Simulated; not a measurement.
**Run report: In$_{2}$O$_{3}$, geometry relaxation (part 1 of 3)**

- system: In$_{2}$O$_{3}$ (P1, 40 atoms in the cell)
- method: DFT PBE, scalar-relativistic, plane waves, PAW, no spin polarisation

The structure derives from a Materials Project entry. It belongs to a series of runs on one base structure; here: the perfect supercell shaken and relaxed.

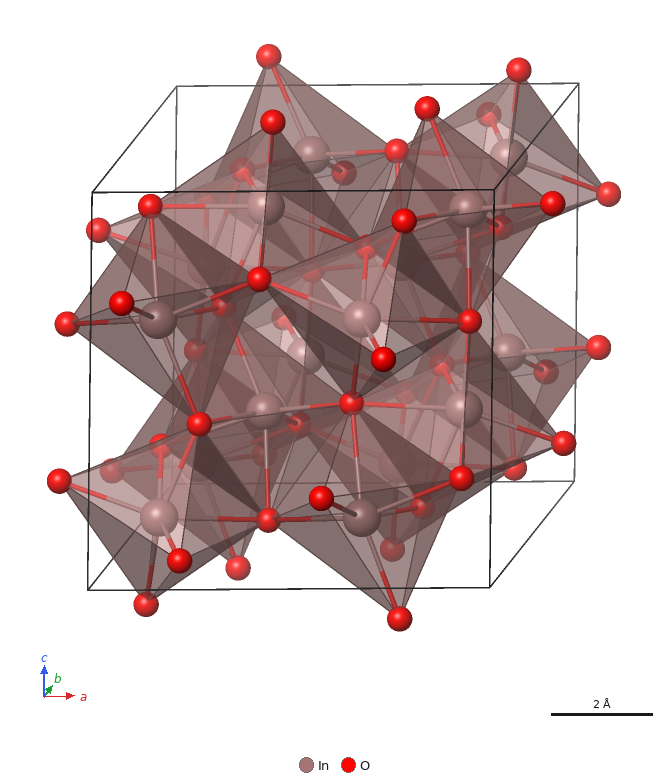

Fig. 1: The starting structure (polyhedral view of the cell of the calculation, seen slightly off an axis; polyhedra are completed across the faces of the cell).

## The input
```yaml
crystal:
  lattice:
    - [-5.5752353369, -3.2188636226, 4.9190313828]
    - [5.5752353369, -3.2188636226, 4.9190313828]
    - [0.0, 6.4377272451, 4.9190313828]
  atoms:
    - { symbol: In, position: [0.6389391125, 0.6428112694, 0.6491384746] }
    - { symbol: In, position: [0.136409785, 0.1507375903, 0.6387598561] }
    - { symbol: In, position: [0.1390593513, 0.6445676401, 0.1474592243] }
    - { symbol: In, position: [0.6495055691, 0.1471341691, 0.138383558] }
    - { symbol: In, position: [0.8582173096, 0.8525970237, 0.8536995287] }
    - { symbol: In, position: [0.3583627931, 0.3558764105, 0.8671075467] }
    - { symbol: In, position: [0.357065545, 0.8610116687, 0.3566283854] }
    - { symbol: In, position: [0.8561598684, 0.3584625594, 0.353301635] }
    - { symbol: In, position: [0.3638168252, 0.3523203722, 0.3535574545] }
    - { symbol: In, position: [0.8588038294, 0.8575179381, 0.362119246] }
    - { symbol: In, position: [0.8611461363, 0.3566643363, 0.8562499054] }
    - { symbol: In, position: [0.3669739443, 0.8559787244, 0.8629608214] }
    - { symbol: In, position: [0.1474703142, 0.1368861895, 0.1458618215] }
    - { symbol: In, position: [0.6331414683, 0.644268418, 0.1421030828] }
    - { symbol: In, position: [0.6445532656, 0.1438134584, 0.6401946312] }
    - { symbol: In, position: [0.1520712592, 0.6434241866, 0.6420198593] }
    - { symbol: O, position: [0.5995823567, 0.2538587043, 0.3980452583] }
    - { symbol: O, position: [0.1092837114, 0.7449331863, 0.4034076103] }
    - { symbol: O, position: [0.0951889865, 0.2444755748, 0.8989482604] }
    - { symbol: O, position: [0.6013351477, 0.7499086424, 0.8990948195] }
    - { symbol: O, position: [0.2451460648, 0.4120562852, 0.6012038753] }
    - { symbol: O, position: [0.750794471, 0.8964710307, 0.6030081587] }
    - { symbol: O, position: [0.7476736776, 0.4020217878, 0.0976244563] }
    - { symbol: O, position: [0.2485600236, 0.9011314172, 0.0989438758] }
    - { symbol: O, position: [0.3976036562, 0.603579969, 0.2521548147] }
    - { symbol: O, position: [0.9048890817, 0.10594901, 0.2469295411] }
    - { symbol: O, position: [0.8921744312, 0.6033219722, 0.7444534529] }
    - { symbol: O, position: [0.3974135076, 0.1023530235, 0.7515866432] }
    - { symbol: O, position: [0.3943992416, 0.748717761, 0.6019879303] }
    - { symbol: O, position: [0.890939827, 0.246017993, 0.6044587157] }
    - { symbol: O, position: [0.902470835, 0.7492575428, 0.1007903351] }
    - { symbol: O, position: [0.3956134637, 0.2508398033, 0.1068767174] }
    - { symbol: O, position: [0.600805448, 0.4050528102, 0.7496862524] }
    - { symbol: O, position: [0.0994424496, 0.8913254142, 0.7495382839] }
    - { symbol: O, position: [0.0983697058, 0.3923511336, 0.2568715754] }
    - { symbol: O, position: [0.5999408534, 0.8988007272, 0.2539356014] }
    - { symbol: O, position: [0.7488020371, 0.6066045923, 0.3995550265] }
    - { symbol: O, position: [0.2526263995, 0.0992306095, 0.3897236626] }
    - { symbol: O, position: [0.2474399759, 0.6080944523, 0.8922178647] }
    - { symbol: O, position: [0.7556260069, 0.1027954779, 0.8956608857] }
basis:
  ecutwfc: 420
  xc_grid: 2
kpoints:
  mp_grid: { grid: [2, 2, 2], shift: [0.5, 0.5, 0.5] }
hamiltonian:
  xc: pbe
scf:
  occupations: { method: gaussian, width: 0.02 }
output:
  forces: true
  stress: false
  eigenvalues: true
relax:
  adjacent_minimum: "off"
  f_tol: 0.03
  max_steps: 25
```

Run on 8 threads of Arm Neoverse V2, 24 GiB of memory available, shared host.

Command:
```bash
dft run input.yaml --threads 8 --pin off --max-ram 16384MiB --backend cpu --events-out ev --progress --plain --runs-dir out
```

## Log
```
Engine: dft, aarch64-unknown-linux-gnu
Pseudopotentials: kind: paw
Pseudopotential: In, paw, valence charge 13, recommended cutoff 420 eV (normal), In.paw
Pseudopotential: O, paw, valence charge 6, recommended cutoff 420 eV (normal), O.paw
Functional definition: PBE
  parameter kappa = 0.804
  parameter beta = 0.06672455060314922
  exchange = pbe_x(kappa = kappa, mu = beta*pi^2/3)
  correlation = pbe_c(beta = beta)
Crystal: 40 atoms, lattice volume = 529.659 Å³
Basis set: ecut = 420 eV, 10397 PW (Γ), exchange–correlation on 120×120×120 points (8 copies of the dense FFT grid, shifted against one another)
Bands: 216, of which v1, the nominal top of the filled ones, is band 176 counted from 1 (175 counted from 0)
Symmetry: 1 space group operations
Space group: P1 (ITA 1), of the structure as read, at distance tolerance 8.1e-5 Å
k-points: 4 of 8 (time reversal used)
Non-local potential: In, projectors of the file, l = 0: 2, l = 1: 2, l = 2: 2, l = 3: 2
Non-local potential: O, projectors of the file, l = 0: 2, l = 1: 2, l = 2: 1
PAW form: soft (Blöchl's): semilocal exchange-correlation on the pseudo side does not see the compensation charge
PAW one-centre angular grid: In, 590 points (default); XC on 64 Gauss nodes
PAW one-centre angular grid: O, 110 points (default); XC on 64 Gauss nodes
Initial density: superposition of atomic densities (neutral atoms: chi_scale 0, normalization atom), corrected by the library's trained network
Initial wavefunctions: pseudopotential atomic-orbital guess
Functional: x = pbe(κ = 0.804, μ = 0.2195149727645171), c = pbe(β = 0.06672455060314922)
SCF iter   1: F=—  HF=-103184.860899 eV  |F-HF|=—  |Δ(HF+E_count)|=         —  Δρ=1.14e-3  dr2=3.69e-3  ethr=1.77e-3  ⟨swp⟩=6.0  Hψ=3312  notcnv=0  defer=15
preconditioner: auto → Resta (q_TF=auto, 2.549 Å⁻¹)  ε∞=4.6  [insulator: Δε(μ)=2.275 eV  Ē_g=15.984 eV  σ=0.020 eV  W_gap=1.00  n_scr=152 (ndim 8)  ℏωp=30.3 eV  f_vac=0.024  D(μ)=0.00/eV (n_scr^D=0)  ε∞_Penn≈4.6]
SCF iter   2: F=—  HF=-103184.863503 eV  |F-HF|=—  |Δ(HF+E_count)|=   2.60e-3  Δρ=5.71e-4  dr2=6.18e-4  ethr=1.05e-6  ⟨swp⟩=2.0  Hψ=1701  notcnv=0  defer=134
SCF iter   3: F=—  HF=-103184.864713 eV  |F-HF|=—  |Δ(HF+E_count)|=   1.21e-3  Δρ=2.61e-4  dr2=1.92e-4  ethr=1.75e-7  ⟨swp⟩=2.0  Hψ=1363  notcnv=0  defer=134
SCF iter   4: F=—  HF=-103184.865039 eV  |F-HF|=—  |Δ(HF+E_count)|=   3.25e-4  Δρ=8.78e-5  dr2=3.75e-5  ethr=5.45e-8  ⟨swp⟩=2.0  Hψ=1375  notcnv=0  defer=134
iter 5 did not close the SCF: its close was put off for the readings that it lacked (scf_convergence_deferred on its scf_iter line)
SCF iter   5: F=-103184.865037 eV  HF=-103184.865036 eV  |F-HF|=1.75e-6  |Δ(HF+E_count)|=   3.10e-6  Δρ=3.19e-5  dr2=5.17e-6  ethr=1.06e-8  ⟨swp⟩=2.0  Hψ=1385  notcnv=0  defer=134
SCF iter   6: F=-103184.865039 eV  HF=-103184.865039 eV  |F-HF|=9.47e-8  |Δ(HF+E_count)|=   2.93e-6  Δρ=1.11e-5  dr2=7.00e-7  ethr=1.47e-9  ⟨swp⟩=8.5  Hψ=3550  notcnv=0
SCF 1 converged in 6 iterations: F = -103184.865039 eV  dr2 = 7.00e-7
  greatest PAW one-centre occupation: 0.990 electrons in one spin orbital (limit 2), on the In atom at site 15 (counted from 0), in its partial waves of l = 2
relax step   1: F+E_penalty+E_count = -103184.86503862 eV  Δ(F+E_penalty+E_count) = +0.000e0 eV  max|allowed force component| = 2.053e0 eV/Å  Δτ_max = 0.0000 Å  (6 SCF iters, dr2 threshold 2.25e-5 eV, accepted)
Initial density: handed on by an earlier stage of this run
Initial wavefunctions: those handed on with the density
iter 1 solved again at ethr=1.31e-4 eV; its pass at ethr=3.10e-3 eV (dr2=4.63e-1 eV) is discarded
SCF iter   1: F=—  HF=-103185.808212 eV  |F-HF|=—  |Δ(HF+E_count)|=         —  Δρ=1.26e-2  dr2=4.60e-1  ethr=1.31e-4  ⟨swp⟩=1.0  Hψ=3005  notcnv=0  defer=144
preconditioner: auto → Resta (q_TF=auto, 2.549 Å⁻¹)  ε∞=4.6  [insulator: Δε(μ)=2.379 eV  Ē_g=16.023 eV  σ=0.020 eV  W_gap=1.00  n_scr=152 (ndim 8)  ℏωp=30.3 eV  f_vac=0.025  D(μ)=0.00/eV (n_scr^D=0)  ε∞_Penn≈4.6]
SCF iter   2: F=—  HF=-103185.665671 eV  |F-HF|=—  |Δ(HF+E_count)|=   1.43e-1  Δρ=5.36e-3  dr2=7.59e-2  ethr=1.31e-4  ⟨swp⟩=2.0  Hψ=1344  notcnv=0  defer=144
SCF iter   3: F=—  HF=-103185.651716 eV  |F-HF|=—  |Δ(HF+E_count)|=   1.40e-2  Δρ=2.13e-3  dr2=2.02e-2  ethr=2.16e-5  ⟨swp⟩=2.0  Hψ=1360  notcnv=0  defer=144
SCF iter   4: F=—  HF=-103185.649205 eV  |F-HF|=—  |Δ(HF+E_count)|=   2.51e-3  Δρ=6.98e-4  dr2=3.26e-3  ethr=5.74e-6  ⟨swp⟩=2.0  Hψ=1398  notcnv=0  defer=144
SCF iter   5: F=—  HF=-103185.649098 eV  |F-HF|=—  |Δ(HF+E_count)|=   1.07e-4  Δρ=2.28e-4  dr2=3.96e-4  ethr=9.26e-7  ⟨swp⟩=2.0  Hψ=1023  notcnv=0  defer=144
SCF iter   6: F=—  HF=-103185.649097 eV  |F-HF|=—  |Δ(HF+E_count)|=   7.47e-7  Δρ=1.59e-4  dr2=1.20e-4  ethr=1.12e-7  ⟨swp⟩=2.0  Hψ=1354  notcnv=0  defer=144
SCF iter   7: F=-103185.649092 eV  HF=-103185.649089 eV  |F-HF|=3.57e-6  |Δ(HF+E_count)|=   8.68e-6  Δρ=3.15e-5  dr2=5.55e-6  ethr=2.84e-8  ⟨swp⟩=10.0  Hψ=4647  notcnv=0
SCF 2 converged in 7 iterations: F = -103185.649092 eV  dr2 = 5.55e-6
  greatest PAW one-centre occupation: 0.990 electrons in one spin orbital (limit 2), on the In atom at site 14 (counted from 0), in its partial waves of l = 2
relax step   2: F+E_penalty+E_count = -103185.64909215 eV  Δ(F+E_penalty+E_count) = -7.841e-1 eV  max|allowed force component| = 5.651e-1 eV/Å  Δτ_max = 0.1189 Å  (7 SCF iters, dr2 threshold 1.00e-4 eV, accepted)
SCF iter   1: F=—  HF=-103185.928657 eV  |F-HF|=—  |Δ(HF+E_count)|=         —  Δρ=8.15e-3  dr2=2.01e-1  ethr=4.17e-4  ⟨swp⟩=4.0  Hψ=1926  notcnv=0  defer=144
preconditioner: auto → Resta (q_TF=auto, 2.549 Å⁻¹)  ε∞=4.6  [insulator: Δε(μ)=2.385 eV  Ē_g=16.021 eV  σ=0.020 eV  W_gap=1.00  n_scr=152 (ndim 8)  ℏωp=30.3 eV  f_vac=0.024  D(μ)=0.00/eV (n_scr^D=0)  ε∞_Penn≈4.6]
SCF iter   2: F=—  HF=-103185.856942 eV  |F-HF|=—  |Δ(HF+E_count)|=   7.17e-2  Δρ=3.25e-3  dr2=2.77e-2  ethr=5.70e-5  ⟨swp⟩=2.0  Hψ=1620  notcnv=0  defer=144
SCF iter   3: F=—  HF=-103185.850362 eV  |F-HF|=—  |Δ(HF+E_count)|=   6.58e-3  Δρ=7.74e-4  dr2=2.48e-3  ethr=7.87e-6  ⟨swp⟩=2.0  Hψ=1344  notcnv=0  defer=144
SCF iter   4: F=—  HF=-103185.851010 eV  |F-HF|=—  |Δ(HF+E_count)|=   6.48e-4  Δρ=4.95e-4  dr2=1.25e-3  ethr=7.04e-7  ⟨swp⟩=2.0  Hψ=1419  notcnv=0  defer=144
SCF iter   5: F=—  HF=-103185.850895 eV  |F-HF|=—  |Δ(HF+E_count)|=   1.14e-4  Δρ=9.03e-5  dr2=5.65e-5  ethr=3.56e-7  ⟨swp⟩=2.0  Hψ=999  notcnv=0  defer=144
SCF iter   6: F=—  HF=-103185.850904 eV  |F-HF|=—  |Δ(HF+E_count)|=   8.52e-6  Δρ=7.33e-5  dr2=2.38e-5  ethr=5.67e-9  ⟨swp⟩=11.0  Hψ=3979  notcnv=0
SCF iter   7: F=-103185.850902 eV  HF=-103185.850901 eV  |F-HF|=6.66e-7  |Δ(HF+E_count)|=   3.00e-6  Δρ=1.69e-5  dr2=1.50e-6  ethr=5.67e-9  ⟨swp⟩=5.0  Hψ=2786  notcnv=0
SCF 3 converged in 7 iterations: F = -103185.850902 eV  dr2 = 1.50e-6
  greatest PAW one-centre occupation: 0.989 electrons in one spin orbital (limit 2), on the In atom at site 14 (counted from 0), in its partial waves of l = 2
relax step   3: F+E_penalty+E_count = -103185.85090161 eV  Δ(F+E_penalty+E_count) = -2.018e-1 eV  max|allowed force component| = 9.771e-3 eV/Å  Δτ_max = 0.0882 Å  (7 SCF iters, dr2 threshold 2.00e-5 eV, accepted)
iter 1 solved again at ethr=4.27e-10 eV; its pass at ethr=3.10e-3 eV (dr2=1.50e-6 eV) is discarded
SCF iter   1: F=—  HF=-103185.851235 eV  |F-HF|=—  |Δ(HF+E_count)|=         —  Δρ=1.69e-5  dr2=1.50e-6  ethr=4.27e-10  ⟨swp⟩=1.0  Hψ=2024  notcnv=0
preconditioner: auto → Resta (q_TF=auto, 2.549 Å⁻¹)  ε∞=4.6  [insulator: Δε(μ)=2.386 eV  Ē_g=16.009 eV  σ=0.020 eV  W_gap=1.00  n_scr=152 (ndim 8)  ℏωp=30.3 eV  f_vac=0.024  D(μ)=0.00/eV (n_scr^D=0)  ε∞_Penn≈4.6]
SCF iter   2: F=—  HF=-103185.850902 eV  |F-HF|=—  |Δ(HF+E_count)|=   3.33e-4  Δρ=9.69e-6  dr2=5.70e-7  ethr=4.27e-10  ⟨swp⟩=2.0  Hψ=1004  notcnv=0
SCF iter   3: F=—  HF=-103185.850902 eV  |F-HF|=—  |Δ(HF+E_count)|=   3.68e-7  Δρ=6.07e-6  dr2=2.42e-7  ethr=1.62e-10  ⟨swp⟩=2.0  Hψ=993  notcnv=0
SCF iter   4: F=-103185.850902 eV  HF=-103185.850902 eV  |F-HF|=1.06e-9  |Δ(HF+E_count)|=   1.95e-7  Δρ=1.46e-6  dr2=1.58e-8  ethr=2.84e-11  ⟨swp⟩=3.0  Hψ=3007  notcnv=0
SCF 4 converged in 4 iterations: F = -103185.850902 eV  dr2 = 1.58e-8
relax step   4: F+E_penalty+E_count = -103185.85090213 eV  Δ(F+E_penalty+E_count) = -5.236e-7 eV  max|allowed force component| = 9.641e-3 eV/Å  Δτ_max = 0.0000 Å  (4 SCF iters, accepted)
```

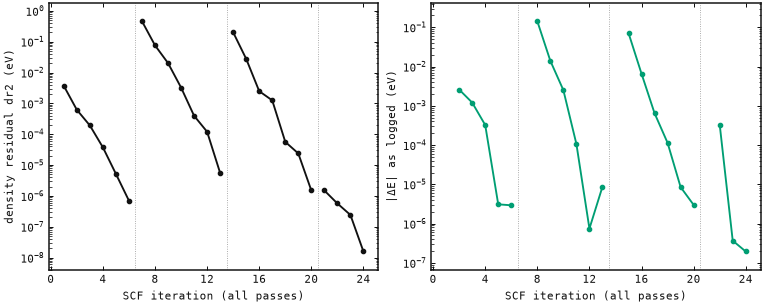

Fig. 2: Convergence of the self-consistent field: density residual dr2 and size of the energy change against the SCF iteration. The dotted lines part the SCF passes of the relaxation: geometry steps, rejected trials and re-solves on a re-selected basis. The passes take 6, 7, 7 and 4 iterations.

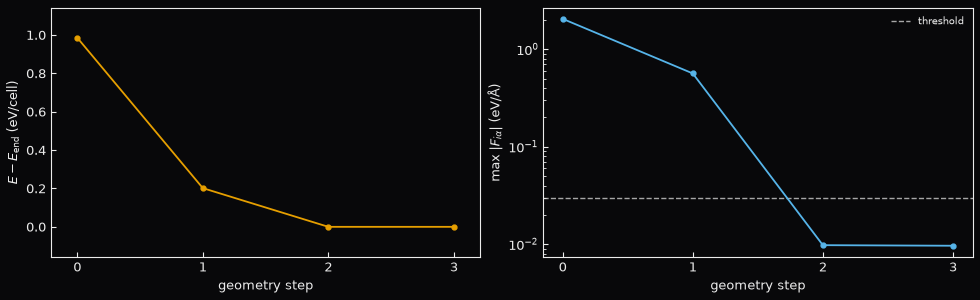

Fig. 3: Progress of the relaxation, step by step (the first geometry is step 0 here and step 1 in the log).

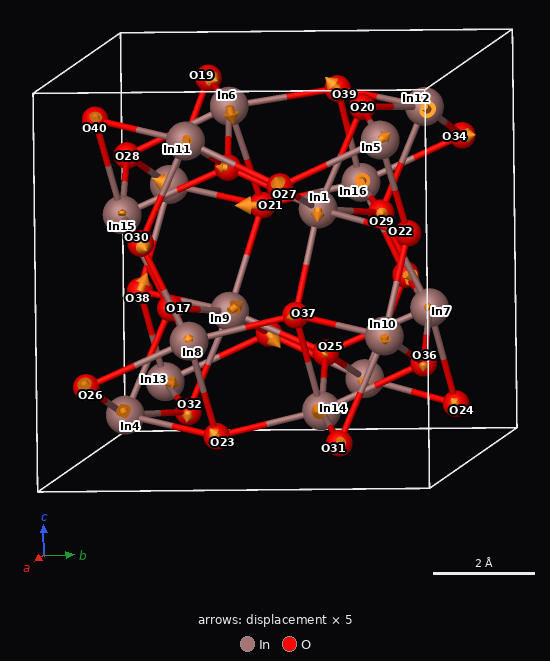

Fig. 4: The starting structure with the displacements as orange arrows, magnified 5 times (ball-and-stick view of the cell of the calculation, seen slightly off an axis). The atom that moves furthest is O21 (0.11 Å). Largest moves by element: O 0.11 Å, In 0.09 Å. The cell stays as it was. Among the contacts that change: In16–O21 2.020 → 2.155 Å, In2–O34 2.270 → 2.156 Å, In12–O34 2.396 → 2.289 Å, In16–O29 2.184 → 2.288 Å. Among the angles that change: O28–In12–O39 153.9° → 159.8°, O21–In6–O39 78.4° → 84.3°, O21–In9–O25 98.9° → 104.6°. The space group (tolerance 0.01 Å) goes from P1 (No. 1) to R-3c (No. 167). The energy falls by 0.986 eV per cell of the calculation in 3 geometry steps. Largest force component: 2.1 eV/Å at the start, 0.0096 eV/Å at the end. (Atoms are counted from 1 in the order of the input.)

```
SCF converged after 4 iterations
Free energy (F): -103185.850902 eV
Harris-Foulkes:  -103185.850902 eV  (|F-HF|=1.06e-9)
Internal energy: -103185.850902 eV  (E = F + TS)
E sigma→0 (E₀):  -103185.850902 eV
Fermi energy:    9.459023 eV
--- Per-component energies (eV) ---
  E_band       = -79.462848
  E_kinetic    = 8106.634952
  E_local      = -24109.505613  (includes V_loc(G=0)·N_el)
  E_nonlocal   = 7092.218935
  E_hartree    = 9247.807233
  E_xc         = -5184.458735
  E_vxc        = -3814.516844  (∫ρ·V_xc dr)
  E_paw        = -70364.767250  (= ΣΔE_a)
  E_vpaw       = -5849.966674  (= ΣTr[D̂ρ^β])
  E_aug_tail   = 0.058112  (compensation charges beyond the density's cutoff)
  E_ewald      = -27973.838538
  E_smearing   = -0.000000  (= −TS)
  E_closure    = 0.000000  (closes the sum)
  Σ components = -103185.850902   (vs F -103185.850902, Δ=0.00e0)
```

Cost: the PBE relaxation behind this (40 atoms in its input) took 41 s of wall time on 8 threads of Arm Neoverse V2. The machine was shared, so the time is rough. The program was a development build.
